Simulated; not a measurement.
## Single-point calculation of Mg6NO6 (part 1 of 2)

The run: single-point calculation of Mg6NO6 (slab, 26 atoms in the cell). Method and program: DFT PBE+D3(BJ), scalar-relativistic, plane waves, PAW, PAW set soft_1, no spin polarisation.

The structure derives from an entry of the Crystallography Open Database. Figures and captions count atoms from 1; the log counts them from 0 in places.

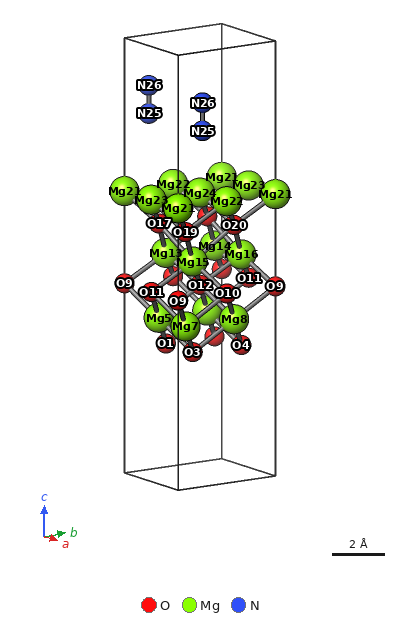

Figure 1. The structure as given in the input (ball-and-stick view of the cell of the calculation, with the vacuum cut short, seen slightly off an axis; atoms are numbered from 1 in the order of the input).

Input file:
```yaml
crystal:
  lattice:
    - [5.9515779654, 0.0, 0.0]
    - [-2.9757889827, 5.1542177107, 0.0]
    - [0.0, 0.0, 24.5450895495]
  atoms:
    - { symbol: O, position: [0.1666666667, 0.3333333333, 0.1629653863] }
    - { symbol: O, position: [0.1666666667, 0.8333333333, 0.1629653863] }
    - { symbol: O, position: [0.6666666667, 0.3333333333, 0.1629653863] }
    - { symbol: O, position: [0.6666666667, 0.8333333333, 0.1629653863] }
    - { symbol: Mg, position: [0.3333333333, 0.1666666667, 0.2124604498] }
    - { symbol: Mg, position: [0.3333333333, 0.6666666667, 0.2124604498] }
    - { symbol: Mg, position: [0.8333333333, 0.1666666667, 0.2124604498] }
    - { symbol: Mg, position: [0.8333333333, 0.6666666667, 0.2124604498] }
    - { symbol: O, position: [0.0, 0.0, 0.2619555132] }
    - { symbol: O, position: [0.0, 0.5, 0.2619555132] }
    - { symbol: O, position: [0.5, 0.0, 0.2619555132] }
    - { symbol: O, position: [0.5, 0.5, 0.2619555132] }
    - { symbol: Mg, position: [0.1666666667, 0.3333333333, 0.3075949074] }
    - { symbol: Mg, position: [0.1666666667, 0.8333333333, 0.3075949074] }
    - { symbol: Mg, position: [0.6666666667, 0.3333333333, 0.3075949074] }
    - { symbol: Mg, position: [0.6666666667, 0.8333333333, 0.3075949074] }
    - { symbol: O, position: [0.3333333333, 0.1666666667, 0.3629884506] }
    - { symbol: O, position: [0.3333333333, 0.6666666667, 0.3629884506] }
    - { symbol: O, position: [0.8333333333, 0.1666666667, 0.3629884506] }
    - { symbol: O, position: [0.8333333333, 0.6666666667, 0.3629884506] }
    - { symbol: Mg, position: [0.0, 0.0, 0.4092504747] }
    - { symbol: Mg, position: [0.0, 0.5, 0.4092504747] }
    - { symbol: Mg, position: [0.5, 0.0, 0.4092504747] }
    - { symbol: Mg, position: [0.5, 0.5, 0.4092504747] }
    - { symbol: "N", position: [0.0, 0.25, 0.5274003798] }
    - { symbol: "N", position: [0.0, 0.25, 0.572215861] }
basis:
  ecutwfc: 420
kpoints:
  mp_grid: { grid: [6, 6, 1] }
hamiltonian:
  xc: pbe
  pseudopotentials: { kind: paw, paw: { folder: soft_1 } }
  dispersion: d3bj
scf:
  occupations: { method: gaussian, width: 0.05 }
output:
  forces: true
  eigenvalues: true
  write_density: true
  write_potential: true
  elf: true
  volumetric_format: npy
efield:
  axis: 3
  dipole_correction: true
  ramp_width: 0.04
```

Run on 2 threads of Arm Neoverse N1, 98 GiB of memory available, shared host.

Command:
```bash
dft run input.yaml --threads 2 --pin off --max-ram 6144MiB --backend cpu --events-out ev --progress --plain --runs-dir out
```

The program's output:
```
Engine: dft, aarch64-unknown-linux-gnu
Pseudopotentials: kind: paw
Pseudopotential: O, paw, valence charge 6, recommended cutoff 420 eV (normal), [file]
Pseudopotential: Mg, paw, valence charge 10, recommended cutoff 420 eV (normal), [file]
Pseudopotential: N, paw, valence charge 5, recommended cutoff 420 eV (normal), [file]
Functional definition: PBE
  parameter kappa = 0.804
  parameter beta = 0.06672455060314922
  exchange = pbe_x(kappa = kappa, mu = beta*pi^2/3)
  correlation = pbe_c(beta = beta)
Crystal: 26 atoms, lattice volume = 752.939 Å³
Basis set: ecut = 420 eV, 14675 PW (Γ), exchange–correlation on 80×80×360 points (8 copies of the dense FFT grid, shifted against one another)
Bands: 127, of which v1, the nominal top of the filled ones, is band 101 counted from 1 (100 counted from 0)
Symmetry: 2 space group operations
Space group: Cm (ITA 8), of the structure as read, at distance tolerance 9.1e-5 Å
k-points: 13 of 36 (time reversal used)
Non-local potential: O, projectors of the file, l = 0: 2, l = 1: 2, l = 2: 1
Non-local potential: Mg, projectors of the file, l = 0: 3, l = 1: 2, l = 2: 1
Non-local potential: N, projectors of the file, l = 0: 2, l = 1: 2, l = 2: 1
PAW form: soft (Blöchl's): semilocal exchange-correlation on the pseudo side does not see the compensation charge
PAW one-centre angular grid: O, 110 points (default); XC on 64 Gauss nodes
PAW one-centre angular grid: Mg, 110 points (default); XC on 64 Gauss nodes
PAW one-centre angular grid: N, 110 points (default); XC on 64 Gauss nodes
Initial wavefunctions: pseudopotential atomic-orbital guess
Functional: x = pbe(κ = 0.804, μ = 0.2195149727645171), c = pbe(β = 0.06672455060314922)
SCF iter   1: F=—  HF=-30714.595361 eV  |F-HF|=—  |Δ(HF+E_count)|=         —  Δρ=1.04e-1  dr2=2.54e2  ethr=3.10e-3  p=0.000 e·Å  D=5.14e-6 V/Å  ΔV_dip=-0.00 eV  dr2_dipole=8.08e1  V_vac-E_F(+/−)=9.22/9.22 eV  ⟨swp⟩=8.7  Hψ=8142  notcnv=0  defer=187
efield: sawtooth ramp at fractional position 0.8476 (placed from the atoms, in the widest stretch of the axis that holds none; the zero of the levels goes with the place), width 0.0400; the density the first Hamiltonian is built on has a dipole p = 0.000 e·Å; the dipole correction subtracts the counter field D = 5.14e-6 V/Å, which shifts the + side's vacuum level by -0.00 eV against the − side's; the planar-averaged density in the ramp window peaks in size at 1.1e-5 e/Å³
preconditioner: auto → Resta (q_TF=auto, 2.191 Å⁻¹)  ε∞=1.8  [insulator: Δε(μ)=3.245 eV  Ē_g=15.687 eV  σ=0.050 eV  W_gap=1.00  n_scr=136 (ndim 8)  ℏωp=13.9 eV  f_vac=0.577  D(μ)=0.00/eV (n_scr^D=0)  ε∞_Penn≈1.8  vacuum switching on, ρ_ref=1.8e-2 e/Å³]
SCF iter   2: F=—  HF=-31809.905765 eV  |F-HF|=—  |Δ(HF+E_count)|=    1.10e3  Δρ=4.19e-1  dr2=2.96e4  ethr=3.10e-3  p=7.676 e·Å  D=1.84e0 V/Å  ΔV_dip=-45.28 eV  dr2_dipole=3.06e4  V_vac-E_F(+/−)=-8.24/37.04 eV  ⟨swp⟩=31.8  Hψ=24550  notcnv=0  defer=305  recentre
preconditioner: auto → LDOS  [insulator: Δε(μ)=0.068 eV  Ē_g=23.239 eV  σ=0.050 eV  W_gap=0.53  n_scr=136 (ndim 8)  ℏωp=15.3 eV  f_vac=0.594  D(μ)=5.34/eV (n_scr^D=8)  ε∞_Penn≈1.4  β→1.0]
SCF iter   3: F=—  HF=-30705.734804 eV  |F-HF|=—  |Δ(HF+E_count)|=    1.10e3  Δρ=8.75e-2  dr2=2.25e2  ethr=3.10e-3  p=0.132 e·Å  D=3.18e-2 V/Å  ΔV_dip=-0.78 eV  dr2_dipole=7.74e1  V_vac-E_F(+/−)=8.73/9.51 eV  ⟨swp⟩=14.2  Hψ=14965  notcnv=0  defer=249
SCF iter   4: F=—  HF=-30691.659580 eV  |F-HF|=—  |Δ(HF+E_count)|=    1.41e1  Δρ=6.80e-2  dr2=6.62e1  ethr=3.10e-3  p=0.175 e·Å  D=4.20e-2 V/Å  ΔV_dip=-1.03 eV  dr2_dipole=1.76e1  V_vac-E_F(+/−)=9.64/10.69 eV  ⟨swp⟩=7.8  Hψ=2864  notcnv=0  defer=254
SCF iter   5: F=—  HF=-30695.759351 eV  |F-HF|=—  |Δ(HF+E_count)|=    4.10e0  Δρ=8.34e-2  dr2=4.20e2  ethr=3.10e-3  p=0.526 e·Å  D=1.26e-1 V/Å  ΔV_dip=-3.10 eV  dr2_dipole=1.40e2  V_vac-E_F(+/−)=7.72/10.85 eV  ⟨swp⟩=9.3  Hψ=3969  notcnv=0  defer=237  recentre
SCF iter   6: F=—  HF=-30709.627906 eV  |F-HF|=—  |Δ(HF+E_count)|=    1.39e1  Δρ=5.56e-2  dr2=2.21e2  ethr=3.10e-3  p=0.264 e·Å  D=6.34e-2 V/Å  ΔV_dip=-1.56 eV  dr2_dipole=8.35e1  V_vac-E_F(+/−)=5.44/6.97 eV  ⟨swp⟩=14.5  Hψ=6942  notcnv=0  defer=257
SCF iter   7: F=—  HF=-30729.317586 eV  |F-HF|=—  |Δ(HF+E_count)|=    1.97e1  Δρ=5.31e-2  dr2=2.77e2  ethr=3.10e-3  p=0.057 e·Å  D=1.36e-2 V/Å  ΔV_dip=-0.33 eV  dr2_dipole=9.64e1  V_vac-E_F(+/−)=1.31/1.61 eV  ⟨swp⟩=9.9  Hψ=4890  notcnv=0  defer=260
SCF iter   8: F=—  HF=-30700.333490 eV  |F-HF|=—  |Δ(HF+E_count)|=    2.90e1  Δρ=5.10e-2  dr2=1.97e2  ethr=3.10e-3  p=0.136 e·Å  D=3.27e-2 V/Å  ΔV_dip=-0.80 eV  dr2_dipole=7.80e1  V_vac-E_F(+/−)=5.77/6.57 eV  ⟨swp⟩=7.4  Hψ=3221  notcnv=0  defer=279
SCF iter   9: F=—  HF=-30681.327848 eV  |F-HF|=—  |Δ(HF+E_count)|=    1.90e1  Δρ=8.70e-3  dr2=2.68e0  ethr=3.10e-3  p=0.355 e·Å  D=8.52e-2 V/Å  ΔV_dip=-2.09 eV  dr2_dipole=1.72e0  V_vac-E_F(+/−)=7.72/9.84 eV  ⟨swp⟩=8.2  Hψ=4121  notcnv=0  defer=277
SCF iter  10: F=—  HF=-30683.165131 eV  |F-HF|=—  |Δ(HF+E_count)|=    1.84e0  Δρ=2.98e-2  dr2=7.86e1  ethr=1.33e-3  p=0.497 e·Å  D=1.20e-1 V/Å  ΔV_dip=-2.93 eV  dr2_dipole=3.45e1  V_vac-E_F(+/−)=6.62/9.57 eV  ⟨swp⟩=7.8  Hψ=3115  notcnv=0  defer=264  recentre
SCF iter  11: F=—  HF=-30681.263195 eV  |F-HF|=—  |Δ(HF+E_count)|=    1.90e0  Δρ=1.68e-2  dr2=1.52e1  ethr=1.33e-3  p=0.912 e·Å  D=2.19e-1 V/Å  ΔV_dip=-5.38 eV  dr2_dipole=5.69e0  V_vac-E_F(+/−)=4.63/10.01 eV  ⟨swp⟩=5.2  Hψ=3261  notcnv=0  defer=260
SCF iter  12: F=—  HF=-30681.265750 eV  |F-HF|=—  |Δ(HF+E_count)|=   2.56e-3  Δρ=1.07e-2  dr2=1.06e1  ethr=1.33e-3  p=0.896 e·Å  D=2.15e-1 V/Å  ΔV_dip=-5.28 eV  dr2_dipole=4.28e0  V_vac-E_F(+/−)=4.54/9.83 eV  ⟨swp⟩=3.9  Hψ=2689  notcnv=0  defer=254
SCF iter  13: F=—  HF=-30681.545540 eV  |F-HF|=—  |Δ(HF+E_count)|=   2.80e-1  Δρ=1.94e-2  dr2=2.67e1  ethr=1.33e-3  p=1.105 e·Å  D=2.66e-1 V/Å  ΔV_dip=-6.52 eV  dr2_dipole=1.16e1  V_vac-E_F(+/−)=3.60/10.12 eV  ⟨swp⟩=2.8  Hψ=1815  notcnv=0  defer=258  recentre
SCF iter  14: F=—  HF=-30681.343928 eV  |F-HF|=—  |Δ(HF+E_count)|=   2.02e-1  Δρ=1.64e-2  dr2=1.91e1  ethr=1.33e-3  p=1.050 e·Å  D=2.52e-1 V/Å  ΔV_dip=-6.20 eV  dr2_dipole=7.92e0  V_vac-E_F(+/−)=3.93/10.13 eV  ⟨swp⟩=2.3  Hψ=2076  notcnv=0  defer=254
SCF iter  15: F=—  HF=-30681.045665 eV  |F-HF|=—  |Δ(HF+E_count)|=   2.98e-1  Δρ=2.47e-3  dr2=2.04e-1  ethr=1.33e-3  p=1.011 e·Å  D=2.43e-1 V/Å  ΔV_dip=-5.97 eV  dr2_dipole=6.34e-2  V_vac-E_F(+/−)=4.07/10.04 eV  ⟨swp⟩=1.5  Hψ=1409  notcnv=0  defer=252
SCF iter  16: F=—  HF=-30681.030948 eV  |F-HF|=—  |Δ(HF+E_count)|=   1.47e-2  Δρ=1.45e-3  dr2=7.14e-2  ethr=1.01e-4  p=1.016 e·Å  D=2.44e-1 V/Å  ΔV_dip=-6.00 eV  dr2_dipole=2.66e-2  V_vac-E_F(+/−)=4.06/10.06 eV  ⟨swp⟩=4.7  Hψ=2678  notcnv=0  defer=248
SCF iter  17: F=—  HF=-30681.027449 eV  |F-HF|=—  |Δ(HF+E_count)|=   3.50e-3  Δρ=1.11e-3  dr2=5.49e-2  ethr=3.53e-5  p=1.010 e·Å  D=2.43e-1 V/Å  ΔV_dip=-5.96 eV  dr2_dipole=2.10e-2  V_vac-E_F(+/−)=4.10/10.06 eV  ⟨swp⟩=2.5  Hψ=1694  notcnv=0  defer=246
SCF iter  18: F=—  HF=-30681.024504 eV  |F-HF|=—  |Δ(HF+E_count)|=   2.94e-3  Δρ=8.03e-4  dr2=4.04e-2  ethr=2.72e-5  p=1.006 e·Å  D=2.42e-1 V/Å  ΔV_dip=-5.93 eV  dr2_dipole=1.75e-2  V_vac-E_F(+/−)=4.14/10.07 eV  ⟨swp⟩=1.6  Hψ=1475  notcnv=0  defer=245
SCF iter  19: F=—  HF=-30681.023300 eV  |F-HF|=—  |Δ(HF+E_count)|=   1.20e-3  Δρ=7.13e-4  dr2=3.43e-2  ethr=2.00e-5  p=1.001 e·Å  D=2.41e-1 V/Å  ΔV_dip=-5.91 eV  dr2_dipole=1.48e-2  V_vac-E_F(+/−)=4.16/10.07 eV  ⟨swp⟩=1.5  Hψ=1504  notcnv=0  defer=245
SCF iter  20: F=—  HF=-30681.022042 eV  |F-HF|=—  |Δ(HF+E_count)|=   1.26e-3  Δρ=5.98e-4  dr2=2.49e-2  ethr=1.70e-5  p=0.997 e·Å  D=2.40e-1 V/Å  ΔV_dip=-5.88 eV  dr2_dipole=1.10e-2  V_vac-E_F(+/−)=4.19/10.07 eV  ⟨swp⟩=1.8  Hψ=1620  notcnv=0  defer=245
SCF iter  21: F=—  HF=-30681.021312 eV  |F-HF|=—  |Δ(HF+E_count)|=   7.30e-4  Δρ=4.57e-4  dr2=1.53e-2  ethr=1.23e-5  p=0.993 e·Å  D=2.39e-1 V/Å  ΔV_dip=-5.86 eV  dr2_dipole=6.68e-3  V_vac-E_F(+/−)=4.21/10.07 eV  ⟨swp⟩=1.8  Hψ=1623  notcnv=0  defer=245
SCF iter  22: F=—  HF=-30681.020898 eV  |F-HF|=—  |Δ(HF+E_count)|=   4.14e-4  Δρ=2.86e-4  dr2=6.16e-3  ethr=7.60e-6  p=0.990 e·Å  D=2.38e-1 V/Å  ΔV_dip=-5.84 eV  dr2_dipole=2.71e-3  V_vac-E_F(+/−)=4.23/10.07 eV  ⟨swp⟩=1.7  Hψ=1658  notcnv=0  defer=244
SCF iter  23: F=—  HF=-30681.020836 eV  |F-HF|=—  |Δ(HF+E_count)|=   6.21e-5  Δρ=3.07e-4  dr2=6.44e-3  ethr=3.05e-6  p=0.985 e·Å  D=2.37e-1 V/Å  ΔV_dip=-5.81 eV  dr2_dipole=2.69e-3  V_vac-E_F(+/−)=4.26/10.07 eV  ⟨swp⟩=1.8  Hψ=1596  notcnv=0  defer=244
SCF iter  24: F=—  HF=-30681.020711 eV  |F-HF|=—  |Δ(HF+E_count)|=   1.25e-4  Δρ=2.20e-5  dr2=2.13e-5  ethr=3.05e-6  p=0.987 e·Å  D=2.37e-1 V/Å  ΔV_dip=-5.82 eV  dr2_dipole=8.55e-6  V_vac-E_F(+/−)=4.25/10.07 eV  ⟨swp⟩=1.4  Hψ=1533  notcnv=0  defer=244
SCF iter  25: F=—  HF=-30681.020922 eV  |F-HF|=—  |Δ(HF+E_count)|=   2.11e-4  Δρ=8.66e-6  dr2=3.64e-6  ethr=1.05e-8  p=0.987 e·Å  D=2.37e-1 V/Å  ΔV_dip=-5.82 eV  dr2_dipole=1.41e-6  V_vac-E_F(+/−)=4.25/10.07 eV  ⟨swp⟩=2.8  Hψ=2367  notcnv=0  defer=244
SCF iter  26: F=—  HF=-30681.020922 eV  |F-HF|=—  |Δ(HF+E_count)|=   2.31e-7  Δρ=7.34e-6  dr2=2.82e-6  ethr=1.80e-9  p=0.987 e·Å  D=2.37e-1 V/Å  ΔV_dip=-5.82 eV  dr2_dipole=1.11e-6  V_vac-E_F(+/−)=4.25/10.07 eV  ⟨swp⟩=1.7  Hψ=1653  notcnv=0  defer=244
SCF iter  27: F=—  HF=-30681.020922 eV  |F-HF|=—  |Δ(HF+E_count)|=   6.62e-8  Δρ=4.97e-6  dr2=1.69e-6  ethr=1.40e-9  p=0.986 e·Å  D=2.37e-1 V/Å  ΔV_dip=-5.82 eV  dr2_dipole=7.17e-7  V_vac-E_F(+/−)=4.25/10.07 eV  ⟨swp⟩=1.0  Hψ=1405  notcnv=0  defer=244
SCF iter  28: F=-30681.020922 eV  HF=-30681.020922 eV  |F-HF|=2.79e-8  |Δ(HF+E_count)|=   1.31e-9  Δρ=9.27e-7  dr2=1.06e-8  ethr=4.95e-11  p=0.987 e·Å  D=2.37e-1 V/Å  ΔV_dip=-5.82 eV  dr2_dipole=1.99e-9  V_vac-E_F(+/−)=4.25/10.07 eV  ⟨swp⟩=38.0  Hψ=21097  notcnv=0
SCF 1 converged in 28 iterations: F = -30681.020922 eV  dr2 = 1.06e-8
  greatest PAW one-centre occupation: 1.000 electrons in one spin orbital (limit 2), on the Mg atom at site 12 (counted from 0), in its partial waves of l = 0
```

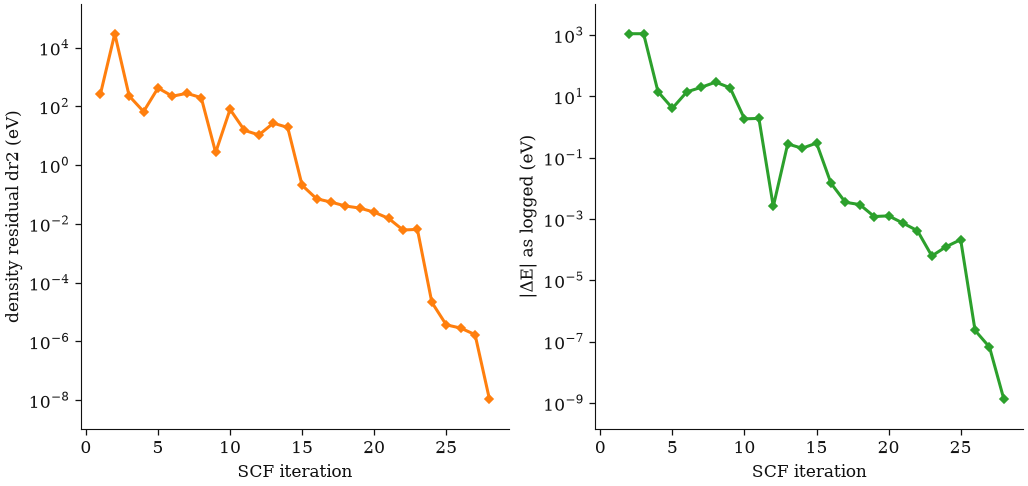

Figure 2. Convergence of the self-consistent field: density residual dr2 and size of the energy change against the SCF iteration. The residual falls unevenly and jumps up by a factor of two or more 4 times on the way down.

```
WARN: The output density's exchange-correlation potential varies sharply where the density is thin. Do not read a vacuum level from v_tot or v_xc, or from such a field of the output density. On a cell that repeats whose density bears no net charge and no dipole along the vacuum's axis use v_es (v_loc + v_h of the components); under efield.dipole_correction with no amplitude use v_es + v_field, which holds any external_charges[].barrier, or the levels of the report's work_function block, which leave it out; under a non-zero efield.amplitude the vacuum is tilted and has no level; on a cell that repeats and bears such a dipole with no correction it is tilted too, and efield.dipole_correction with no amplitude gives each side of its ramp a level where efield: is served; in a cell that repeats whose density bears a net charge (total_charge, or a fill off its count) it is curved and has none; of a slab under crystal.periodic whose density bears no net charge use v_es, which has a level on each side, short of where the two are joined; of another it falls or rises all the way out and has none; of a slab beside external_charges read slab_vacuum_level instead, which it has where they leave it neutral. The grid or the basis barely resolves most such structure, and the values can differ between equally converged runs; as a rule a tighter scf.convergence.dr2_threshold does not remove it. Where the density itself ripples (under the LDA too) a higher basis.ecutwfc lessens it. The files hold the spikes' plane waves up to the density's cutoff. Files: v_tot_of_output_density and the like, and their columns of v_z.tsv (output.write_potential); v_xc_of_output_density and the like, and their columns of v_comp_z.tsv (output.write_potential_components). Measured: with its Gaussian average of σ = 0.25 Å subtracted twice, the exchange-correlation potential is over 0.1 eV at 672 of the grid points where the equally averaged density (valence and model cores) is under 1e-3 e/Å³, and 0.285 eV at the most among them, at an averaged density of 2.0e-4 e/Å³. The input density's (outcome.potential() and, of a run that writes arrays, v_tot and v_xc) is over 0.1 eV, so measured, at 660 points of its own thin density, 0.285 eV at the most. See output.write_potential in the manual, Limitations
SCF converged after 28 iterations
Free energy (F): -30681.020922 eV
Harris-Foulkes:  -30681.020922 eV  (|F-HF|=2.79e-8)
Internal energy: -30681.003809 eV  (E = F + TS)
E sigma→0 (E₀):  -30681.012365 eV
Entropy (-TS):   -0.017113 eV (-0.658 meV/atom)
Fermi energy:    -1.164601 eV
Dipole field:    D = 0.237120 V/Å  (p = 0.986655 e·Å, saw-weighted, corrected)
Work function:   Φ+ = 4.2480 eV   Φ− = 10.0681 eV
Levels:          The Fermi level and band energies are counted from a zero that moves with the ramp; work functions are not
```

Time and hardware: the PBE+D3(BJ) single point behind this (26 atoms in its input) took 7 min of wall time on 2 threads of Arm Neoverse N1. The machine was shared with other jobs. The program was a development build.
